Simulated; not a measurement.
# C2H8AlNO: single points with varied inputs, part 2 of 2

Gaussian basis; the settings change from run to run. Earlier steps stand in the parts before.

## (7) wB97X/def2-mTZVP

This run has relativity set to scalar, high accuracy.

in.yaml reads:

```yaml
crystal:
  periodic: [false, false, false]
  atoms:
    - {symbol: C, position_ang: [-1.702143, -0.190797, -0.148777]}
    - {symbol: C, position_ang: [-0.288761, -0.344657, 0.240918]}
    - {symbol: N, position_ang: [0.081047, -1.481859, 0.727658]}
    - {symbol: O, position_ang: [1.244529, 1.575746, -1.552397]}
    - {symbol: Al, position_ang: [1.231680, 1.077301, 0.108379]}
    - {symbol: H, position_ang: [-1.730750, 0.121895, -1.197177]}
    - {symbol: H, position_ang: [-2.323275, -1.082439, -0.007071]}
    - {symbol: H, position_ang: [-2.125501, 0.647955, 0.412073]}
    - {symbol: H, position_ang: [1.059893, -1.593241, 0.980660]}
    - {symbol: H, position_ang: [-0.545708, -2.268759, 0.870077]}
    - {symbol: H, position_ang: [1.910459, 1.246096, -2.151882]}
    - {symbol: H, position_ang: [2.420450, 0.055184, 0.570325]}
    - {symbol: H, position_ang: [0.788380, 2.202771, 1.161917]}
basis:
  gaussian: {orbitals: def2-mTZVP}
hamiltonian: {xc: {name: wB97X}, pseudopotentials: {relativity: scalar}}
accuracy: high
output: {forces: true}
```

Run with:

```sh
$ dft run in.yaml --threads 4 --pin off --events-out ev --progress --plain --max-ram 10444MiB
```

Standard output, cut to the lines that bear on the results:

```text
Functional definition: wB97X
  name "wB97X"
  cite "Chai & Head-Gordon, J. Chem. Phys. 128, 084106 (2008) doi:10.1063/1.2834918"
  cite "Becke, J. Chem. Phys. 107, 8554 (1997) doi:10.1063/1.475007"
[...]
  # The coefficients of nought are those of the uniform gas.
[...]
      + exact_x_lr(omega)
[...]
      + integral(e_c_pw_opposite_spin*poly(b97_u_opposite, 1, cos1, cos2, cos3, cos4))
2692 factors; integrals over basis functions are off by at most 1.3e-8 eV
503 factors; integrals over basis functions are off by at most 2.7e-9 eV
[...]
mean field -12352.90395636 eV, -453.9608472972 hartree, gradient 6.3e-8 eV, S^2 0.000000; 0 other end points of the search recorded, 0 dependent functions left out
[...]
reference -12352.90395225 eV, -453.9608471463 hartree; 24, 24 occupied and 103, 103 virtual orbitals, 2692 factors
Total energy: -12352.90395225 eV, -453.9608471463 hartree
[...]
Atom 3 at     1.244529     1.575746    -1.552397 Å, force    -0.104672     0.085578    -0.025476 eV/Å
Atom 4 at     1.231680     1.077301     0.108379 Å, force     0.089633     0.059035     0.176944 eV/Å
Atom 5 at    -1.730750     0.121895    -1.197177 Å, force    -0.006060    -0.042162     0.052652 eV/Å
Atom 6 at    -2.323275    -1.082439    -0.007071 Å, force     0.013778     0.043196    -0.010992 eV/Å
Atom 7 at    -2.125501     0.647955     0.412073 Å, force     0.010340    -0.061319    -0.014959 eV/Å
Atom 8 at     1.059893    -1.593241     0.980660 Å, force    -0.019629    -0.100595     0.035326 eV/Å
Atom 9 at    -0.545708    -2.268759     0.870077 Å, force     0.029693    -0.036110     0.009228 eV/Å
Atom 10 at     1.910459     1.246096    -2.151882 Å, force     0.106180    -0.036191    -0.125070 eV/Å
Atom 11 at     2.420450     0.055184     0.570325 Å, force    -0.031263     0.030912    -0.013612 eV/Å
Atom 12 at     0.788380     2.202771     1.161917 Å, force     0.006401    -0.018863    -0.044313 eV/Å
Dipole moment:    -0.732117    -1.292257     0.135088 e Å
```

Wall time 11 s (4 threads of AMD EPYC 9R14, shared host); peak memory 0.92 GiB.

Largest force 0.245 eV/Å, dipole 7.16 D.

## (8) r2SCAN/aug-cc-pVTZ

Options: unrestricted orbitals, atoms shaken by 0.08 Å, a point charge of 2.00 e beside it, D3(BJ) dispersion.

in.yaml reads:

```yaml
crystal:
  periodic: [false, false, false]
  atoms:
    - {symbol: C, position_ang: [-1.820013, -0.118352, -0.158474]}
    - {symbol: C, position_ang: [-0.329973, -0.356517, 0.131029]}
    - {symbol: N, position_ang: [0.061518, -1.512512, 0.841858]}
    - {symbol: O, position_ang: [1.319742, 1.617186, -1.734821]}
    - {symbol: Al, position_ang: [1.294351, 0.993358, 0.129868]}
    - {symbol: H, position_ang: [-1.609048, 0.125849, -1.290350]}
    - {symbol: H, position_ang: [-2.410459, -1.071745, -0.060643]}
    - {symbol: H, position_ang: [-2.287417, 0.791071, 0.408787]}
    - {symbol: H, position_ang: [1.028196, -1.565301, 1.076260]}
    - {symbol: H, position_ang: [-0.483197, -2.291136, 0.905578]}
    - {symbol: H, position_ang: [1.976017, 1.290998, -2.265434]}
    - {symbol: H, position_ang: [2.536798, 0.140725, 0.665971]}
    - {symbol: H, position_ang: [0.710012, 2.319334, 1.081549]}
basis:
  gaussian: {orbitals: aug-cc-pVTZ, point_charges: [{charge: 2.00, position_ang: [6.654, -0.210, 0.412]}]}
magnetization: {spin_polarized: true, initial_magnetization: 0}
hamiltonian: {xc: {name: r2SCAN}, dispersion: d3bj}
```

The command is unchanged.

Standard output, cut to the lines that bear on the results:

```text
Warning: the engine holds no damping parameters fitted to this dispersion correction and functional, so the run takes those fitted to r2scan beside the three-body term, which d3bj leaves out (hamiltonian.dispersion, under Limitations)
Functional definition: r2SCAN
  name "r2SCAN"
  cite "Furness, Kaplan, Ning, Perdew & Sun, J. Phys. Chem. Lett. 11, 8208 (2020) doi:10.1021/acs.jpclett.0c02405"
  cite "Furness, Kaplan, Ning, Perdew & Sun, J. Phys. Chem. Lett. 11, 9248 (2020) doi:10.1021/acs.jpclett.0c03077"
  parent r2scan
[...]
1682 factors; their error is unknown
[...]
a density is far from that of the atoms, so the factors are made again for it
2484 factors; integrals over basis functions are off by at most 1.1e-3 eV
mean field -12337.51487027 eV, -453.3953088143 hartree, gradient 4.6e-5 eV, S^2 0.571675; 0 other end points of the search recorded, 0 dependent functions left out
reference -12337.51495799 eV, -453.3953120381 hartree; 24, 24 occupied and 394, 394 virtual orbitals, 2484 factors
Total energy: -12337.58648128 eV, -453.3979404704 hartree
```

Wall time 71 s (4 threads of AMD EPYC 9R14, shared host); peak memory 3.1 GiB.

⟨S²⟩ 0.572. The spin excess of 0.57 shows a contaminated determinant.

## (9) PBEsol/x2c-TZVPPall

Options: multiplicity 3, the search for lower states set to light.

in.yaml reads:

```yaml
crystal:
  periodic: [false, false, false]
  atoms:
    - {symbol: C, position_ang: [-1.702143, -0.190797, -0.148777]}
    - {symbol: C, position_ang: [-0.288761, -0.344657, 0.240918]}
    - {symbol: N, position_ang: [0.081047, -1.481859, 0.727658]}
    - {symbol: O, position_ang: [1.244529, 1.575746, -1.552397]}
    - {symbol: Al, position_ang: [1.231680, 1.077301, 0.108379]}
    - {symbol: H, position_ang: [-1.730750, 0.121895, -1.197177]}
    - {symbol: H, position_ang: [-2.323275, -1.082439, -0.007071]}
    - {symbol: H, position_ang: [-2.125501, 0.647955, 0.412073]}
    - {symbol: H, position_ang: [1.059893, -1.593241, 0.980660]}
    - {symbol: H, position_ang: [-0.545708, -2.268759, 0.870077]}
    - {symbol: H, position_ang: [1.910459, 1.246096, -2.151882]}
    - {symbol: H, position_ang: [2.420450, 0.055184, 0.570325]}
    - {symbol: H, position_ang: [0.788380, 2.202771, 1.161917]}
basis:
  gaussian: {orbitals: x2c-TZVPPall}
magnetization: {spin_polarized: true, initial_magnetization: 2}
hamiltonian: {xc: {name: PBEsol}}
scf: {lower_state_search: light}
output: {forces: true}
```

Launched as before.

Standard output, cut to the lines that bear on the results:

```text
Functional definition: PBEsol
  name "PBEsol"
  cite "Perdew et al., Phys. Rev. Lett. 100, 136406 (2008) doi:10.1103/PhysRevLett.100.136406"
  cite "Perdew, Burke & Ernzerhof, Phys. Rev. Lett. 77, 3865 (1996) doi:10.1103/PhysRevLett.77.3865"
  parent pbesol
[...]
1405 factors; their error is unknown
[...]
mean field -12306.86543037 eV, -452.2689626733 hartree, gradient 1.3e-5 eV, S^2 2.005092; 6 other end points of the search recorded, 0 dependent functions left out
[...]
reference -12306.86548264 eV, -452.2689645941 hartree; 25, 23 occupied and 253, 255 virtual orbitals, 1405 factors
Total energy: -12306.86548264 eV, -452.2689645941 hartree
Relativity: scalar
Atom 0 at    -1.702143    -0.190797    -0.148777 Å, force     0.533325     1.769358    -0.492581 eV/Å
Atom 1 at    -0.288761    -0.344657     0.240918 Å, force    -1.983363     2.242602    -1.182173 eV/Å
[...]
Atom 3 at     1.244529     1.575746    -1.552397 Å, force    -0.482960     0.519948     0.442301 eV/Å
Atom 4 at     1.231680     1.077301     0.108379 Å, force     0.233637    -0.318616    -0.012799 eV/Å
Atom 5 at    -1.730750     0.121895    -1.197177 Å, force    -0.442093    -0.066682    -0.431600 eV/Å
Atom 6 at    -2.323275    -1.082439    -0.007071 Å, force     0.142581    -0.310765     0.125297 eV/Å
Atom 7 at    -2.125501     0.647955     0.412073 Å, force    -0.576754     0.145457     0.185076 eV/Å
Atom 8 at     1.059893    -1.593241     0.980660 Å, force     0.015058    -0.351583     0.095533 eV/Å
Atom 9 at    -0.545708    -2.268759     0.870077 Å, force    -0.052644     0.075043    -0.030908 eV/Å
Atom 10 at     1.910459     1.246096    -2.151882 Å, force     0.461580    -0.318217    -0.485051 eV/Å
Atom 11 at     2.420450     0.055184     0.570325 Å, force    -0.037641    -0.011966    -0.067873 eV/Å
Atom 12 at     0.788380     2.202771     1.161917 Å, force    -0.249321     0.278000    -0.009921 eV/Å
Dipole moment:    -0.208316    -0.636817    -0.013381 e Å
```

Wall time 6.5 s (4 threads of AMD EPYC 9R14, shared host); peak memory 0.58 GiB.

Largest force 4.771 eV/Å, dipole 3.22 D, ⟨S²⟩ 2.005.

## (10) rPW86-PBE/aug-cc-pVDZ

Options: a grid of angular degree 23, D3(BJ) with three-body dispersion, high accuracy.

Edit in.yaml of step 9 so:

```diff
@@ -17,6 +17,5 @@
 basis:
-  gaussian: {orbitals: x2c-TZVPPall}
-magnetization: {spin_polarized: true, initial_magnetization: 2}
-hamiltonian: {xc: {name: PBEsol}}
-scf: {lower_state_search: light}
+  gaussian: {orbitals: aug-cc-pVDZ, final_grid: {core_spheres: 8, valence_spheres: 7, degree: 23}}
+hamiltonian: {xc: {name: rPW86-PBE}, dispersion: d3bjatm}
+accuracy: high
 output: {forces: true}
```

Same command.

Standard output, cut to the lines that bear on the results:

```text
Functional definition: rPW86-PBE
  name "rPW86-PBE"
  cite "Murray, Lee & Langreth, J. Chem. Theory Comput. 5, 2754 (2009) doi:10.1021/ct900365q"
  cite "Perdew, Burke & Ernzerhof, Phys. Rev. Lett. 77, 3865 (1996) doi:10.1103/PhysRevLett.77.3865"
  parent pbe
[...]
3798 factors; integrals over basis functions are off by at most 3.6e-9 eV
[...]
mean field -12358.88075262 eV, -454.1804905084 hartree, gradient 3.8e-8 eV, S^2 0.000000; 0 other end points of the search recorded, 0 dependent functions left out
[...]
reference -12358.88078411 eV, -454.1804916658 hartree; 24, 24 occupied and 167, 167 virtual orbitals, 3798 factors
Total energy: -12359.13413354 eV, -454.1898020857 hartree
Atom 0 at    -1.702143    -0.190797    -0.148777 Å, force    -0.053756    -0.004446    -0.016442 eV/Å
Atom 1 at    -0.288761    -0.344657     0.240918 Å, force    -0.055951     0.899544    -0.334509 eV/Å
[...]
Atom 3 at     1.244529     1.575746    -1.552397 Å, force    -0.424161     0.561578    -0.730262 eV/Å
Atom 4 at     1.231680     1.077301     0.108379 Å, force     0.133248    -0.199249     1.038680 eV/Å
Atom 5 at    -1.730750     0.121895    -1.197177 Å, force    -0.034255     0.114480    -0.363376 eV/Å
Atom 6 at    -2.323275    -1.082439    -0.007071 Å, force    -0.244379    -0.325504     0.047205 eV/Å
Atom 7 at    -2.125501     0.647955     0.412073 Å, force    -0.162452     0.292391     0.179412 eV/Å
Atom 8 at     1.059893    -1.593241     0.980660 Å, force     0.449619    -0.091850     0.129017 eV/Å
Atom 9 at    -0.545708    -2.268759     0.870077 Å, force    -0.295637    -0.428694     0.085930 eV/Å
Atom 10 at     1.910459     1.246096    -2.151882 Å, force     0.416520    -0.207916    -0.421124 eV/Å
Atom 11 at     2.420450     0.055184     0.570325 Å, force     0.077268    -0.077668     0.045999 eV/Å
Atom 12 at     0.788380     2.202771     1.161917 Å, force    -0.038361     0.088505     0.059392 eV/Å
Dipole moment:    -0.702016    -1.212337     0.132543 e Å
```

Wall time 6.5 s (4 threads of AMD EPYC 9R14, shared host); peak memory 0.98 GiB.

Largest force 1.066 eV/Å, dipole 6.76 D.

## (11) All runs side by side

| level | charge | multiplicity | geometry | functions | energy (eV) | time |
| --- | --- | --- | --- | --- | --- | --- |
| B97/def2-SVP | 0 | 1 | shaken | 114 | -12328.151 | 8.5 s |
| r2SCANh/def2-TZVPP | 0 | 1 | relaxed | 278 | -12337.484 | 4.3 s |
| HF/cc-pVTZ | 0 | 1 | relaxed | 266 | -12292.545 | 2.5 s |
| B2GP-PLYP/cc-pVDZ | -1 | 2 | relaxed | 114 | -12326.403 | 3.3 s |
| LC-wPBE/6-31G* | 0 | 1 | relaxed | 95 | -12332.480 | 0.75 s |
| wB97X/def2-mTZVP | 0 | 1 | relaxed | 127 | -12352.904 | 11 s |
| r2SCAN/aug-cc-pVTZ | 0 | 1 | shaken, point charge | 418 | -12337.586 | 71 s |
| PBEsol/x2c-TZVPPall | 0 | 3 | relaxed | 278 | -12306.865 | 6.5 s |
| rPW86-PBE/aug-cc-pVDZ | 0 | 1 | relaxed | 191 | -12359.134 | 6.5 s |

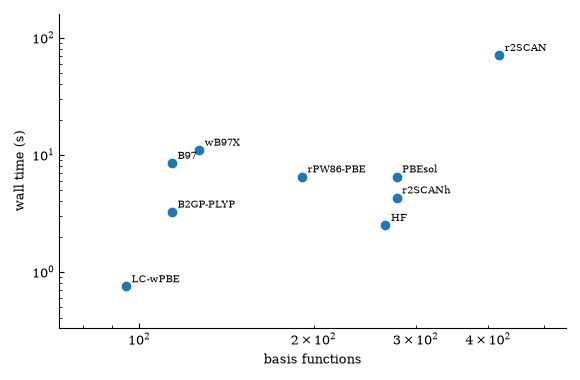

Wall time against the number of basis functions (shared host).

## (12) What came out

What follows sums up all 2 parts.

| quantity | value |
| --- | --- |
| runs | 9 |
| quickest | LC-wPBE/6-31G*, 0.75 s |
| slowest | r2SCAN/aug-cc-pVTZ, 71 s |
| spread of total energies, same state and geometry | 66.6 eV |
| dipole, same state and geometry | 6.76 to 7.16 D |

**Reading.** r2SCAN/aug-cc-pVTZ took 95 times as long as LC-wPBE/6-31G*. The jobs differ in tasks and options as well as level. Total energies at one charge and spin differ by 67 eV between levels, so only differences within one level mean anything. Some of these runs are scalar-relativistic and others not, which shifts the totals of all-electron atoms past neon by several eV an atom and more; core potentials, where a basis has them, take the core out of the total altogether. At the PBE0-D4/def2-TZVP geometry and in the same state, the sound runs without point charges leave forces up to 1.07 eV/Å (rPW86-PBE/aug-cc-pVDZ), against 7.9 eV/Å where the atoms were moved. At that geometry and state the dipole changes by 6 % between the lowest and highest value.
